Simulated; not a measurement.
**Molecular dynamics of C$_{2}$H$_{6}$O$_{2}$S (part 1 of 2)**

System: C$_{2}$H$_{6}$O$_{2}$S, SMILES CS(C)(=O)=O.
Method: UKS r2SCAN/def2-SVP.

The geometry comes from this level: PBE0-D4/def2-TZVP.

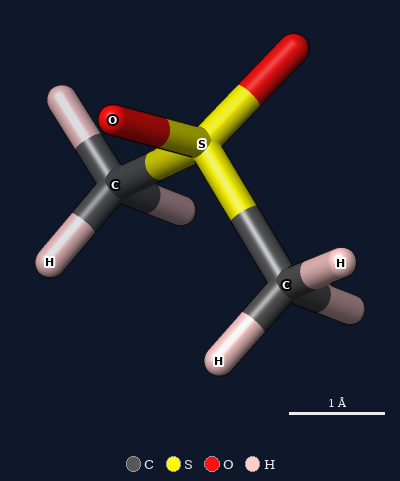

Fig. 1: The structure as given in the input (stick view, seen at a tilt).

**The input**
```yaml
crystal:
  periodic: [false, false, false]
  atoms:
    - {symbol: C, position_ang: [-1.388752, 0.212676, 0.228438]}
    - {symbol: S, position_ang: [0.136918, 0.373578, -0.656201]}
    - {symbol: C, position_ang: [1.290617, -0.541131, 0.327888]}
    - {symbol: O, position_ang: [-0.007332, -0.305280, -1.914172]}
    - {symbol: O, position_ang: [0.524665, 1.756546, -0.621474]}
    - {symbol: H, position_ang: [-1.285116, 0.651536, 1.219778]}
    - {symbol: H, position_ang: [-1.672425, -0.837486, 0.280894]}
    - {symbol: H, position_ang: [-2.124423, 0.770181, -0.352030]}
    - {symbol: H, position_ang: [1.365479, -0.091329, 1.316899]}
    - {symbol: H, position_ang: [2.246023, -0.462746, -0.191750]}
    - {symbol: H, position_ang: [0.979645, -1.583446, 0.382330]}
basis:
  gaussian: {orbitals: def2-SVP}
magnetization: {spin_polarized: true, initial_magnetization: 0}
hamiltonian: {xc: {name: r2SCAN}}
md: {timestep: 0.5 fs, n_steps: 20, ensemble: nve, temperature: 300, initial_velocities: maxwell_boltzmann, seed: 563}
```

Run on 4 threads of Arm Neoverse V1, 23 GiB of memory available, shared host.

Run as:
```bash
dft run in.yaml --threads 4 --pin off --events-out ev --progress --plain --max-ram 10444MiB
```

**The program's output**
```
Functional definition: r2SCAN
  name "r2SCAN"
  cite "Furness, Kaplan, Ning, Perdew & Sun, J. Phys. Chem. Lett. 11, 8208 (2020) doi:10.1021/acs.jpclett.0c02405"
  cite "Furness, Kaplan, Ning, Perdew & Sun, J. Phys. Chem. Lett. 11, 9248 (2020) doi:10.1021/acs.jpclett.0c03077"
  parent r2scan
  parameter k0 = 0.174
  parameter k1 = 0.065
  parameter a1 = 4.9479
  exchange = r2scan_x(k0 = k0, k1 = k1, a1 = a1)
  correlation = r2scan_c
1155 factors; their error is unknown
mean field evaluation 1: about -17074.0299 eV, gradient 5.9e1 eV
mean field evaluation 2: about -17053.3561 eV, gradient 9.6e1 eV
mean field evaluation 4: about -17087.3157 eV, gradient 3.9e0 eV
mean field evaluation 8: about -17087.3815 eV, gradient 3.6e-2 eV
mean field evaluation 16: about -17087.3334 eV, gradient 2.3e-5 eV
mean field -17087.33343092 eV, -627.9479213756 hartree, gradient 2.3e-5 eV, S^2 0.000000; 0 other end points of the search recorded, 0 dependent functions left out
the calculation of the forces begins
reference -17087.33343989 eV, -627.9479217052 hartree; 25, 25 occupied and 79, 79 virtual orbitals, 1155 factors
md step     0: t =     0.00 fs  T =   300.0 K  F+E_penalty+E_count = -17087.33343092 eV  E_kin = 0.349002 eV  conserved = -17086.98442892 eV  (31 SCF iters)
these checks for a lower state are left out or cut short: starts, cluster_reference, orbital_swaps, neighbouring_geometries, increment
1155 factors; their error is unknown
mean field -17087.31775423 eV, -627.9473452678 hartree, gradient 1.4e-5 eV, S^2 0.000000; 0 other end points of the search recorded, 0 dependent functions left out
[... from here on the field's lines of each further geometry are left out, up to the last ...]
md step     1: t =     0.50 fs  T =   286.7 K  F+E_penalty+E_count = -17087.31775423 eV  E_kin = 0.333572 eV  conserved = -17086.98418193 eV  (34 SCF iters)
md step     2: t =     1.00 fs  T =   259.9 K  F+E_penalty+E_count = -17087.28593036 eV  E_kin = 0.302346 eV  conserved = -17086.98358410 eV  (35 SCF iters)
md step     3: t =     1.50 fs  T =   227.3 K  F+E_penalty+E_count = -17087.24726132 eV  E_kin = 0.264381 eV  conserved = -17086.98288026 eV  (35 SCF iters)
md step     4: t =     2.00 fs  T =   198.0 K  F+E_penalty+E_count = -17087.21266831 eV  E_kin = 0.230313 eV  conserved = -17086.98235549 eV  (35 SCF iters)
md step     5: t =     2.50 fs  T =   178.9 K  F+E_penalty+E_count = -17087.19033315 eV  E_kin = 0.208139 eV  conserved = -17086.98219436 eV  (35 SCF iters)
md step     6: t =     3.00 fs  T =   172.3 K  F+E_penalty+E_count = -17087.18285442 eV  E_kin = 0.200458 eV  conserved = -17086.98239652 eV  (35 SCF iters)
md step     7: t =     3.50 fs  T =   175.7 K  F+E_penalty+E_count = -17087.18717982 eV  E_kin = 0.204373 eV  conserved = -17086.98280637 eV  (35 SCF iters)
md step     8: t =     4.00 fs  T =   183.7 K  F+E_penalty+E_count = -17087.19690463 eV  E_kin = 0.213679 eV  conserved = -17086.98322571 eV  (35 SCF iters)
md step     9: t =     4.50 fs  T =   190.6 K  F+E_penalty+E_count = -17087.20530463 eV  E_kin = 0.221788 eV  conserved = -17086.98351621 eV  (35 SCF iters)
md step    10: t =     5.00 fs  T =   192.5 K  F+E_penalty+E_count = -17087.20756444 eV  E_kin = 0.223935 eV  conserved = -17086.98362991 eV  (35 SCF iters)
md step    11: t =     5.50 fs  T =   187.5 K  F+E_penalty+E_count = -17087.20167472 eV  E_kin = 0.218098 eV  conserved = -17086.98357719 eV  (35 SCF iters)
md step    12: t =     6.00 fs  T =   176.2 K  F+E_penalty+E_count = -17087.18839208 eV  E_kin = 0.205009 eV  conserved = -17086.98338287 eV  (34 SCF iters)
md step    13: t =     6.50 fs  T =   161.4 K  F+E_penalty+E_count = -17087.17087692 eV  E_kin = 0.187807 eV  conserved = -17086.98307005 eV  (35 SCF iters)
md step    14: t =     7.00 fs  T =   147.5 K  F+E_penalty+E_count = -17087.15425061 eV  E_kin = 0.171570 eV  conserved = -17086.98268015 eV  (35 SCF iters)
md step    15: t =     7.50 fs  T =   139.7 K  F+E_penalty+E_count = -17087.14479344 eV  E_kin = 0.162483 eV  conserved = -17086.98231087 eV  (35 SCF iters)
md step    16: t =     8.00 fs  T =   142.9 K  F+E_penalty+E_count = -17087.14831426 eV  E_kin = 0.166197 eV  conserved = -17086.98211740 eV  (35 SCF iters)
md step    17: t =     8.50 fs  T =   159.4 K  F+E_penalty+E_count = -17087.16773425 eV  E_kin = 0.185485 eV  conserved = -17086.98224927 eV  (32 SCF iters)
md step    18: t =     9.00 fs  T =   187.5 K  F+E_penalty+E_count = -17087.20087867 eV  E_kin = 0.218136 eV  conserved = -17086.98274314 eV  (35 SCF iters)
md step    19: t =     9.50 fs  T =   220.6 K  F+E_penalty+E_count = -17087.24003620 eV  E_kin = 0.256577 eV  conserved = -17086.98345874 eV  (35 SCF iters)
the calculation of the forces begins
reference -17087.27418797 eV, -627.9457442376 hartree; 25, 25 occupied and 79, 79 virtual orbitals, 1155 factors
1155 factors; their error is unknown
mean field evaluation 192: about -17087.2742 eV, gradient 2.3e-3 eV
mean field -17087.27417901 eV, -627.9457439081 hartree, gradient 1.4e-5 eV, S^2 0.000000; 1 other end points of the search recorded, 0 dependent functions left out
the calculation of the forces begins
reference -17087.27418797 eV, -627.9457442376 hartree; 25, 25 occupied and 79, 79 virtual orbitals, 1155 factors
md step    20: t =    10.00 fs  T =   249.3 K  F+E_penalty+E_count = -17087.27417901 eV  E_kin = 0.290056 eV  conserved = -17086.98412290 eV  (32 SCF iters)
```

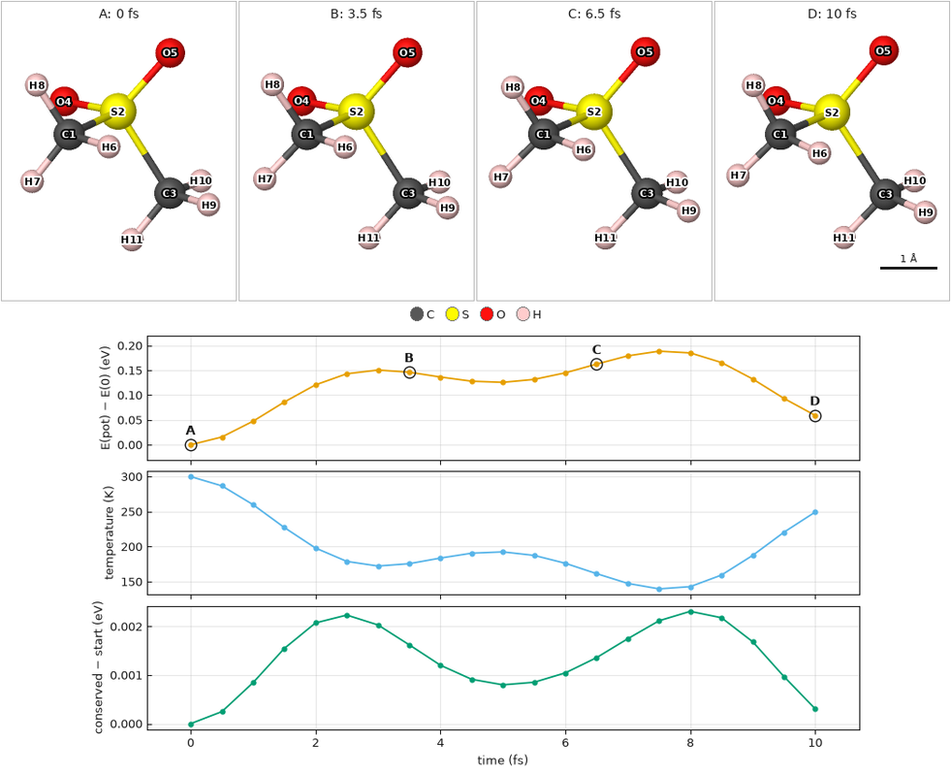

Fig. 2: Frames of the molecular dynamics (ball-and-stick, seen at a tilt) above the curves, on which the letters mark them. The trajectory kept here has 21 frames over 10 fs. The temperature starts at 300 K, ranges from 140 to 300 K and averages 179 K over the second half. The potential energy ends 0.059 eV above its first value. The conserved quantity stays within 0.0023 eV. After an unweighted best fit of the last frame on the first, the root-mean-square displacement is 0.09 Å, and H7 has moved furthest (0.15 Å).

```
Total energy: -17087.27418797 eV, -627.9457442376 hartree
Atom 0 at    -1.409828     0.193859     0.206515 Å, force     0.145294    -0.014114     1.460669 eV/Å
Atom 1 at     0.134548     0.374845    -0.629263 Å, force     0.220427     0.379841    -2.054521 eV/Å
Atom 2 at     1.319983    -0.542751     0.359385 Å, force    -0.302092    -0.495063    -0.016863 eV/Å
Atom 3 at    -0.026313    -0.310200    -1.937128 Å, force     0.262691    -0.000341     1.023959 eV/Å
Atom 4 at     0.543669     1.784422    -0.660133 Å, force    -0.119295    -0.038936     0.560119 eV/Å
Atom 5 at    -1.294311     0.523211     1.254940 Å, force     0.003816    -0.210678    -0.074455 eV/Å
Atom 6 at    -1.768756    -0.828193     0.133909 Å, force     0.051480    -0.484097     0.053231 eV/Å
Atom 7 at    -2.149055     0.836946    -0.228741 Å, force    -0.377304     0.698642    -0.780821 eV/Å
Atom 8 at     1.454275    -0.195726     1.398042 Å, force    -0.213810     0.126840    -0.238415 eV/Å
Atom 9 at     2.252713    -0.462856    -0.198485 Å, force     0.278630     0.167424    -0.164768 eV/Å
Atom 10 at     0.990540    -1.587808     0.303568 Å, force     0.050162    -0.129519     0.231866 eV/Å
Dipole moment:    -0.170846    -0.469454     0.859801 e Å
```

**Trajectory as extended XYZ (Å, eV, eV/Å), 21 frames, from step=0 to step=20**
```
11
Properties=species:S:1:pos:R:3:forces:R:3 step=0 time_fs=0.0 energy=-17087.33343 temperature=300.0
C    -1.3888    0.2127    0.2284   -0.1587  -0.0737   0.1833
S     0.1369    0.3736   -0.6562   -0.1777  -0.5138   0.8921
C     1.2906   -0.5411    0.3279    0.0841  -0.1423   0.1921
O    -0.0073   -0.3053   -1.9142   -0.2293  -1.0403  -1.7137
O     0.5247    1.7565   -0.6215    0.5398   1.9381   0.1546
H    -1.2851    0.6515    1.2198   -0.0029   0.1344   0.2967
H    -1.6724   -0.8375    0.2809   -0.1162  -0.3038   0.0214
H    -2.1244    0.7702   -0.3520   -0.1755   0.1599  -0.1823
H     1.3655   -0.0913    1.3169    0.0524   0.1193   0.2987
H     2.2460   -0.4627   -0.1918    0.2450   0.0412  -0.1669
H     0.9796   -1.5834    0.3823   -0.0610  -0.3192   0.0239
11
Properties=species:S:1:pos:R:3:forces:R:3 step=1 time_fs=0.5 energy=-17087.31775 temperature=286.7
C    -1.3867    0.2117    0.2273   -0.6882  -0.0631  -0.3412
S     0.1369    0.3743   -0.6544   -0.2143  -0.6911   0.6633
C     1.2912   -0.5400    0.3303    0.2738  -0.2361  -0.3160
O    -0.0083   -0.3046   -1.9145   -0.1975  -0.9974  -1.5718
O     0.5248    1.7549   -0.6239    0.5788   2.1036   0.1875
H    -1.2881    0.6453    1.2097    0.0566   0.2537   0.6839
H    -1.6838   -0.8381    0.2699   -0.0380  -0.2224   0.0464
H    -2.1441    0.7773   -0.3446    0.2233  -0.0602   0.0001
H     1.3718   -0.1022    1.3115    0.0583   0.3010   0.6806
H     2.2521   -0.4663   -0.1925    0.0526   0.0555  -0.0866
H     0.9812   -1.5794    0.3741   -0.1054  -0.4434   0.0539
11
Properties=species:S:1:pos:R:3:forces:R:3 step=2 time_fs=1.0 energy=-17087.28593 temperature=259.9
C    -1.3848    0.2108    0.2260   -1.1897  -0.0780  -0.7893
S     0.1370    0.3750   -0.6526   -0.2429  -0.8512   0.4228
C     1.2918   -0.5389    0.3326    0.4489  -0.3436  -0.7798
O    -0.0092   -0.3041   -1.9151   -0.1642  -0.9458  -1.4134
O     0.5251    1.7536   -0.6263    0.6108   2.2431   0.2185
H    -1.2909    0.6396    1.2012    0.1078   0.3531   1.0263
H    -1.6953   -0.8393    0.2590    0.0468  -0.1191   0.0710
H    -2.1632    0.7843   -0.3371    0.5920  -0.2568   0.1495
H     1.3783   -0.1124    1.3078    0.0650   0.4570   1.0195
H     2.2583   -0.4697   -0.1935   -0.1369   0.0706  -0.0059
H     0.9824   -1.5764    0.3660   -0.1376  -0.5293   0.0808
11
Properties=species:S:1:pos:R:3:forces:R:3 step=3 time_fs=1.5 energy=-17087.24726 temperature=227.3
C    -1.3831    0.2098    0.2246   -1.6327  -0.1006  -1.1066
S     0.1370    0.3756   -0.6507   -0.2631  -0.9892   0.1759
C     1.2926   -0.5379    0.3347    0.5959  -0.4536  -1.1426
O    -0.0102   -0.3037   -1.9158   -0.1300  -0.8876  -1.2429
O     0.5254    1.7526   -0.6286    0.6348   2.3532   0.2474
H    -1.2935    0.6348    1.1952    0.1468   0.4138   1.2784
H    -1.7067   -0.8408    0.2483    0.1344  -0.0065   0.0958
H    -2.1809    0.7906   -0.3292    0.9085  -0.4157   0.2553
H     1.3849   -0.1214    1.3065    0.0676   0.5673   1.2669
H     2.2641   -0.4729   -0.1945   -0.3072   0.0871   0.0670
H     0.9833   -1.5747    0.3581   -0.1548  -0.5682   0.1054
11
Properties=species:S:1:pos:R:3:forces:R:3 step=4 time_fs=2.0 energy=-17087.21267 temperature=198.0
C    -1.3817    0.2088    0.2230   -1.9972  -0.1100  -1.2538
S     0.1369    0.3762   -0.6488   -0.2748  -1.1007  -0.0722
C     1.2934   -0.5370    0.3366    0.7070  -0.5542  -1.3581
O    -0.0112   -0.3035   -1.9168   -0.0954  -0.8246  -1.0646
O     0.5259    1.7519   -0.6309    0.6499   2.4310   0.2741
H    -1.2957    0.6310    1.1923    0.1713   0.4206   1.4029
H    -1.7177   -0.8423    0.2378    0.2206   0.1028   0.1208
H    -2.1964    0.7960   -0.3208    1.1602  -0.5299   0.3148
H     1.3917   -0.1291    1.3083    0.0606   0.6164   1.3816
H     2.2692   -0.4759   -0.1953   -0.4461   0.1050   0.1256
H     0.9839   -1.5743    0.3505   -0.1561  -0.5563   0.1288
11
Properties=species:S:1:pos:R:3:forces:R:3 step=5 time_fs=2.5 energy=-17087.19033 temperature=178.9
C    -1.3808    0.2078    0.2212   -2.2716  -0.0907  -1.2147
S     0.1369    0.3767   -0.6469   -0.2782  -1.1827  -0.3169
C     1.2944   -0.5362    0.3383    0.7791  -0.6369  -1.4012
O    -0.0123   -0.3034   -1.9179   -0.0610  -0.7586  -0.8825
O     0.5264    1.7517   -0.6332    0.6555   2.4742   0.2987
H    -1.2975    0.6282    1.1927    0.1811   0.3667   1.3813
H    -1.7282   -0.8435    0.2276    0.3012   0.1975   0.1457
H    -2.2092    0.8001   -0.3116    1.3410  -0.5969   0.3295
H     1.3987   -0.1354    1.3134    0.0398   0.5990   1.3424
H     2.2733   -0.4786   -0.1958   -0.5451   0.1241   0.1657
H     0.9841   -1.5753    0.3432   -0.1419  -0.4959   0.1520
```

The run behind this (11 atoms in its input) took 72 s on 4 threads of Arm Neoverse V1. The machine was shared, and the program was a development build.
